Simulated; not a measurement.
## Single-point calculation, with input and output: CdSe

The run: single-point calculation of CdSe (4 atoms in the cell). Method and program: DFT, LDA, all-electron LAPW, scalar-relativistic; levels at fixed fractional wave vectors of a strained or displaced cell, no spin polarisation.

The structure derives from an entry of the Crystallography Open Database. It belongs to a series of runs on one base structure; here: film at in-plane strain +0.01. Figures and captions count atoms from 1; the log counts them from 0 in places.

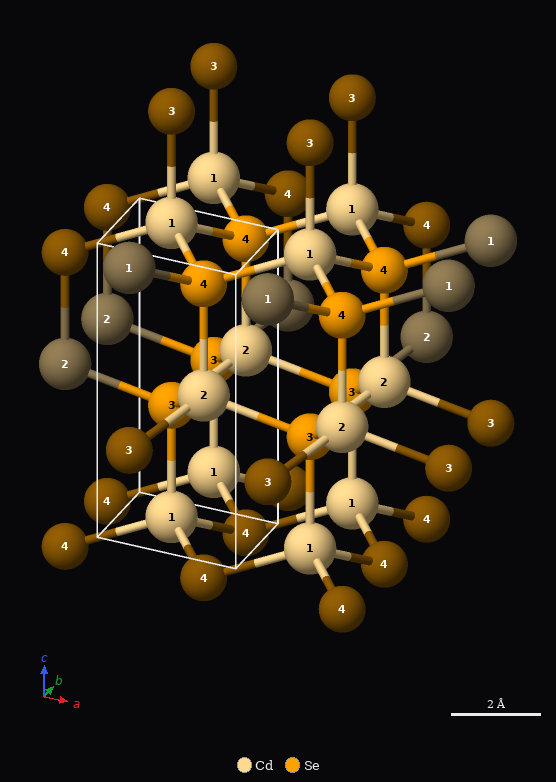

The structure (ball-and-stick view of the cell of the calculation, repeated 2 × 2 × 1, seen slightly off an axis; neighbours outside the cell are drawn fainter; atoms are numbered from 1 in the order of the input). Near neighbours in the crystal (not all of them lie inside the picture): Cd has 4 Se at 2.61 Å; Se has 4 Cd at 2.61 Å.

Input:
```yaml
crystal:
  lattice:
    - [4.28955337816, 0.0, 0.0]
    - [-2.14477668908, 3.71486219637, 0.0]
    - [0.0, 0.0, 6.87645541634]
  atoms:
    - { symbol: Cd, position: [0.333333333333, 0.666666666667, 0.002702303521] }
    - { symbol: Cd, position: [0.666666666667, 0.333333333333, 0.502702303521] }
    - { symbol: Se, position: [0.333333333333, 0.666666666667, 0.382297696479] }
    - { symbol: Se, position: [0.666666666667, 0.333333333333, 0.882297696479] }
kpoints:
  mp_grid: { grid: [6, 6, 4] }
scf:
  occupations: { method: fixed }
  convergence: { dr2_threshold: 1.0e-10 }
hamiltonian:
  xc: lda
  pseudopotentials: { kind: all_electron, lapw: { basis_error: 0.0005 } }
output:
  forces: true
  stress: true
  eigenstates:
    kpoints:
      - [0.0, 0.0, 0.0]
      - [0.0, 0.0, -0.5]
      - [-0.5, 0.0, 0.0]
      - [-0.5, 0.5, 0.0]
      - [0.0, -0.5, 0.0]
      - [-0.5, 0.0, -0.5]
      - [-0.5, 0.5, -0.5]
      - [0.0, -0.5, -0.5]
  eigenvalues: true
```

Run on 1 thread of Intel Xeon (Granite Rapids), 64 GiB of memory available, shared host.

Run as:
```bash
dft run input.yaml --threads 1 --pin off --max-ram 3072MiB --backend cpu --events-out ev --progress --plain --runs-dir out
```

Log:
```
LAPW: plane waves up to 8.897 Å⁻¹, error target 5.0e-4 eV per atom; small_component_spin mean_spin; Se in spheres of 1.259 Å, 24 of its electrons in bands, Dirac shells []; Cd in spheres of 1.351 Å, 30 of its electrons in bands, Dirac shells [] (how accurate: hamiltonian.pseudopotentials.lapw.basis_error, Limitations)
Engine: dft, x86_64-unknown-linux-gnu
Pseudopotentials: kind: all_electron
Pseudopotential: Cd, LAPW, valence charge 30, lapw/all_electron/scalar/gaussian/Cd, Koelling and Harmon's equation, gaussian nucleus
Pseudopotential: Se, LAPW, valence charge 24, lapw/all_electron/scalar/gaussian/Se, Koelling and Harmon's equation, gaussian nucleus
Functional definition: SPW92
  exchange = slater_x
  correlation = pw_c
davidson cushion auto → on  (no smearing: the cushion is to keep the highest requested band from converging to the state above it; pin scf.eigensolver.cushion to override)
Crystal: 4 atoms, lattice volume = 109.577 Å³
Basis set: ecut = 301.61617299786127 eV, 1303 PW (Γ), exchange–correlation at level 2
Bands: 65, of which v1, the nominal top of the filled ones, is band 54 counted from 1 (53 counted from 0)
Symmetry: 12 space group operations
Space group: P63mc (ITA 186), of the structure as read, at distance tolerance 4.8e-5 Å
k-points: 21 of 144 (time reversal used)
Non-local potential: Cd, projectors of the file, none
Non-local potential: Se, projectors of the file, none
Initial density: superposition of atomic densities (chi_scale 0.1, normalization cell, long waves kept (reshape's long-wave potential 0.00 eV rms))
Initial wavefunctions: plane waves of lowest kinetic energy (no species holds an atomic orbital)
Functional: x = slater, c = lda
iter 1 solved again at ethr=1.61e-3 eV; its pass at ethr=1.00e-1 eV (dr2=1.74e0 eV) is discarded
SCF iter   1: F=—  HF=-436280.877020 eV  |F-HF|=—  |Δ(HF+E_count)|=         —  Δρ=2.81e-2  dr2=1.74e0  ethr=1.61e-3  ⟨swp⟩=2.0  Hψ=8272  notcnv=0
preconditioner: auto → Resta (q_TF=auto, 2.722 Å⁻¹)  ε∞=3.7  [insulator: Δε(μ)=0.942 eV  Ē_g=12.938 eV  n_scr=34 (ndim 8)  ℏωp=21.3 eV  f_vac=0.271  ε∞_Penn≈3.7]
SCF iter   2: F=—  HF=-436280.238871 eV  |F-HF|=—  |Δ(HF+E_count)|=   6.38e-1  Δρ=1.24e-2  dr2=3.14e-1  ethr=1.61e-3  ⟨swp⟩=2.0  Hψ=3928  notcnv=0
SCF iter   3: F=—  HF=-436280.161243 eV  |F-HF|=—  |Δ(HF+E_count)|=   7.76e-2  Δρ=6.54e-3  dr2=8.95e-2  ethr=2.91e-4  ⟨swp⟩=2.0  Hψ=4137  notcnv=0
iter 4 solved again at ethr=4.37e-6 eV; its pass at ethr=8.28e-5 eV (dr2=4.72e-3 eV) is discarded
SCF iter   4: F=—  HF=-436280.135644 eV  |F-HF|=—  |Δ(HF+E_count)|=         —  Δρ=1.77e-3  dr2=4.72e-3  ethr=4.37e-6  ⟨swp⟩=2.0  Hψ=7142  notcnv=0
the basis was enlarged: its passes take 156.5 KiB over the memory plan, 1 of 1 planned eigensolver slots
SCF iter   5: F=—  HF=-436280.134351 eV  |F-HF|=—  |Δ(HF+E_count)|=   1.29e-3  Δρ=3.78e-4  dr2=1.44e-4  ethr=4.37e-6  ⟨swp⟩=2.0  Hψ=4138  notcnv=0
SCF iter   6: F=—  HF=-436280.134360 eV  |F-HF|=—  |Δ(HF+E_count)|=   8.58e-6  Δρ=1.56e-4  dr2=3.67e-5  ethr=1.34e-7  ⟨swp⟩=3.0  Hψ=4346  notcnv=0
SCF iter   7: F=—  HF=-436280.134364 eV  |F-HF|=—  |Δ(HF+E_count)|=   4.86e-6  Δρ=7.37e-5  dr2=9.06e-6  ethr=3.40e-8  ⟨swp⟩=3.0  Hψ=4316  notcnv=0
SCF iter   8: F=—  HF=-436280.134373 eV  |F-HF|=—  |Δ(HF+E_count)|=   8.67e-6  Δρ=1.18e-5  dr2=2.82e-7  ethr=8.39e-9  ⟨swp⟩=3.5  Hψ=4459  notcnv=0
SCF iter   9: F=—  HF=-436280.134373 eV  |F-HF|=—  |Δ(HF+E_count)|=   1.25e-7  Δρ=2.94e-6  dr2=1.68e-8  ethr=2.62e-10  ⟨swp⟩=3.1  Hψ=4439  notcnv=0
SCF iter  10: F=—  HF=-436280.134373 eV  |F-HF|=—  |Δ(HF+E_count)|=   4.07e-9  Δρ=5.76e-7  dr2=6.37e-10  ethr=1.79e-11 (applied; sched 1.56e-11)  ⟨swp⟩=3.0  Hψ=4420  notcnv=0
SCF iter  11: F=—  HF=-436280.134373 eV  |F-HF|=—  |Δ(HF+E_count)|=  8.15e-10  Δρ=2.41e-7  dr2=8.78e-11  ethr=1.68e-11 (applied; sched 1.00e-12)  ⟨swp⟩=2.0  Hψ=4139  notcnv=0
SCF iter  12: F=-436280.134373 eV  HF=-436280.134373 eV  |F-HF|=2.91e-10  |Δ(HF+E_count)|=  5.82e-11  Δρ=7.40e-8  dr2=8.73e-12  ethr=1.68e-11 (applied; sched 1.00e-12)  ⟨swp⟩=2.0  Hψ=4139  notcnv=0
SCF 1 converged in 12 iterations: F = -436280.134373 eV  dr2 = 8.73e-12
```

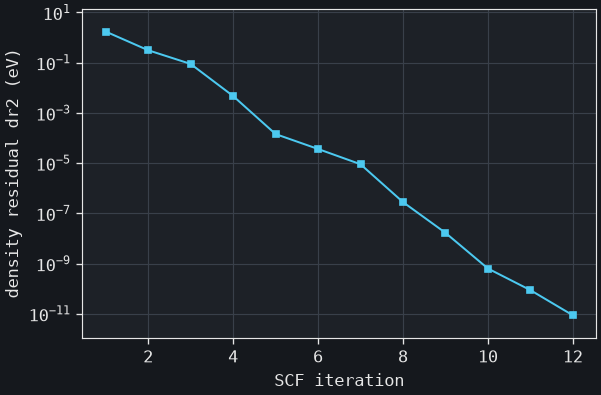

Convergence of the self-consistent field: density residual dr2 against the SCF iteration. The residual falls at every step.

```
NSCF: frozen V_eff on 8 k-points
SCF converged after 12 iterations
Free energy (F): -436280.134373 eV
Harris-Foulkes:  -436280.134373 eV  (|F-HF|=2.91e-10)
Internal energy: -436280.134373 eV  (E = F + TS)
E sigma→0 (E₀):  -436280.134373 eV
Fermi energy:    8.251905 eV
--- Per-component energies (eV) ---
  E_band       = -11796.650143
  E_kinetic    = 453743.194771
  E_xc         = -12760.426679
  E_electrostatic = -877262.902465  (all electrons and nuclei)
  E_smearing   = -0.000000  (= −TS)
  E_closure    = 0.000000  (closes the sum)
  E_atoms      = -436266.600917  (free atoms, spherical and without spin; not in F)
  Σ components = -436280.134373   (vs F -436280.134373, Δ=0.00e0)
  Basis errors (estimates in eV, not in F): energy 2.1e-4 per atom: plane waves 1.9e-4 (1.1e-4 summed), levels above the bands 0.0e0, relativity 3.2e-9, radial functions 1.7e-5, core shells 1.2e-8; eigenvalues (radial functions only) 3.6e-7; not estimated: angular momenta, meshes, grids; target (lapw.basis_error) 5.0e-4; muffin-tin radii Se 1.259 Å, Cd 1.351 Å
--- Forces (eV/Å), atoms counted from 1 ---
  atom   1  Cd     0.00000000    -0.00000000    -0.00086924
  atom   2  Cd     0.00000000     0.00000000    -0.00086924
  atom   3  Se     0.00000000    -0.00000000     0.00086971
  atom   4  Se    -0.00000000     0.00000000     0.00086971
  max |Σ_I F_I| component: 9.46e-7 eV/Å
--- Stress (GPa, compression-positive) ---
       -0.843899       0.000000       0.000000
        0.000000      -0.843899      -0.000000
        0.000000      -0.000000       0.018511
  P = ⅓ Tr σ = -0.5564 GPa (-5.564 kbar)
--- Band table (eV; the first three rows and the last of 21) ---
  k-point 0: bands = ["-381.0336", "-381.0336", "-381.0336", "-381.0336", "-381.0321", "-381.0321", "-381.0308", "-381.0308", "-381.0308", "-381.0308", "-197.8338", "-197.8338", "-137.8716", "-137.8716", "-137.8716", "-137.8716", "-137.8680", "-137.8680", "-93.1777", "-93.1777", "-54.3376", "-54.3376", "-54.3376", "-54.3375", "-54.3375", "-54.3372", "-38.6304", "-38.6304", "-38.6303", "-38.6303", "-38.6274", "-38.6273", "-38.6247", "-38.6247", "-38.6246", "-38.6246", "-4.5693", "-4.1471", "0.2548", "0.2548", "0.2569", "0.3273", "0.3273", "0.6142", "0.6142", "0.6889", "0.6889", "0.9892", "3.6831", "7.4034", "7.4034", "8.2427", "8.2427", "8.2519", "8.7116", "10.1492", "13.9230", "13.9230", "14.4454", "15.1599", "15.1599", "15.9219", "17.3085", "17.5445", "17.5445"]
  k-point 1: bands = ["-381.0336", "-381.0336", "-381.0336", "-381.0336", "-381.0321", "-381.0321", "-381.0308", "-381.0308", "-381.0308", "-381.0308", "-197.8338", "-197.8338", "-137.8716", "-137.8716", "-137.8716", "-137.8716", "-137.8680", "-137.8680", "-93.1777", "-93.1777", "-54.3376", "-54.3376", "-54.3375", "-54.3375", "-54.3375", "-54.3373", "-38.6304", "-38.6304", "-38.6303", "-38.6303", "-38.6274", "-38.6273", "-38.6246", "-38.6246", "-38.6246", "-38.6246", "-4.5070", "-4.2076", "0.2623", "0.2623", "0.2967", "0.3135", "0.3135", "0.6278", "0.6278", "0.6807", "0.6807", "0.7646", "4.2565", "6.9700", "7.5170", "7.5170", "8.1092", "8.1092", "9.8489", "10.2674", "13.9134", "14.0127", "14.0127", "14.8484", "14.8484", "15.1770", "17.4189", "18.0458", "18.0458"]
  k-point 2: bands = ["-381.0336", "-381.0336", "-381.0336", "-381.0336", "-381.0321", "-381.0321", "-381.0308", "-381.0308", "-381.0308", "-381.0308", "-197.8338", "-197.8338", "-137.8716", "-137.8716", "-137.8716", "-137.8716", "-137.8680", "-137.8680", "-93.1777", "-93.1777", "-54.3375", "-54.3375", "-54.3375", "-54.3375", "-54.3374", "-54.3374", "-38.6304", "-38.6304", "-38.6304", "-38.6304", "-38.6274", "-38.6274", "-38.6246", "-38.6246", "-38.6246", "-38.6246", "-4.3565", "-4.3565", "0.2849", "0.2849", "0.2849", "0.2849", "0.4545", "0.4545", "0.6569", "0.6569", "0.6569", "0.6569", "5.5122", "5.5122", "7.8032", "7.8032", "7.8032", "7.8032", "10.4300", "10.4300", "14.0041", "14.0041", "14.3354", "14.3354", "14.3354", "14.3354", "18.0323", "18.0323", "19.3576"]
  k-point 20: bands = ["-381.0336", "-381.0336", "-381.0336", "-381.0336", "-381.0321", "-381.0321", "-381.0308", "-381.0308", "-381.0308", "-381.0308", "-197.8338", "-197.8338", "-137.8716", "-137.8716", "-137.8716", "-137.8716", "-137.8680", "-137.8680", "-93.1777", "-93.1777", "-54.3377", "-54.3377", "-54.3377", "-54.3377", "-54.3373", "-54.3373", "-38.6304", "-38.6304", "-38.6304", "-38.6304", "-38.6273", "-38.6273", "-38.6246", "-38.6246", "-38.6246", "-38.6246", "-4.0610", "-4.0610", "0.4075", "0.4075", "0.4300", "0.4300", "0.6150", "0.6150", "0.6251", "0.6251", "1.0953", "1.0953", "3.9167", "3.9167", "5.6478", "5.6478", "7.1299", "7.1299", "11.9623", "11.9623", "13.9690", "13.9690", "14.3281", "14.3281", "16.9089", "16.9089", "16.9986", "16.9986", "20.0642"]
```

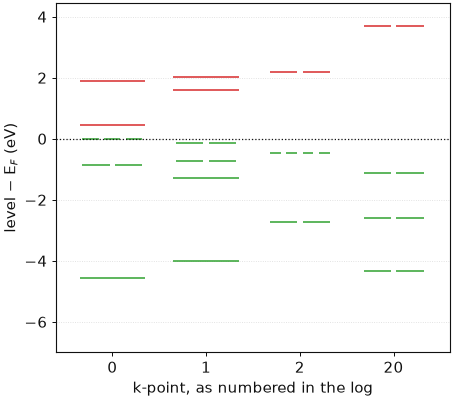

Kohn–Sham levels near the Fermi level (dotted) at the few k-points that the log prints; levels within 0.02 eV of each other stand side by side. Among these points the highest filled and lowest empty levels are 0.46 eV apart, which is the gap on the mesh.

Summary:

```json
{"quantity": "outcome", "value": "converged"}
{"quantity": "space group (tolerance 0.01 Å)", "value": "P6₃mc (186)"}
{"quantity": "electrons in bands (core shells apart)", "value": "108"}
{"quantity": "free energy", "value": "−436280.1344 eV"}
{"quantity": "Fermi energy", "value": "8.252 eV"}
{"quantity": "gap on the k-point mesh", "value": "0.46 eV"}
{"quantity": "pressure", "value": "−0.56 GPa"}
{"quantity": "largest force (length of the vector)", "value": "0.001 eV/Å"}
{"quantity": "wall time", "value": "48 s"}
{"quantity": "peak memory", "value": "0.55 GiB"}
```
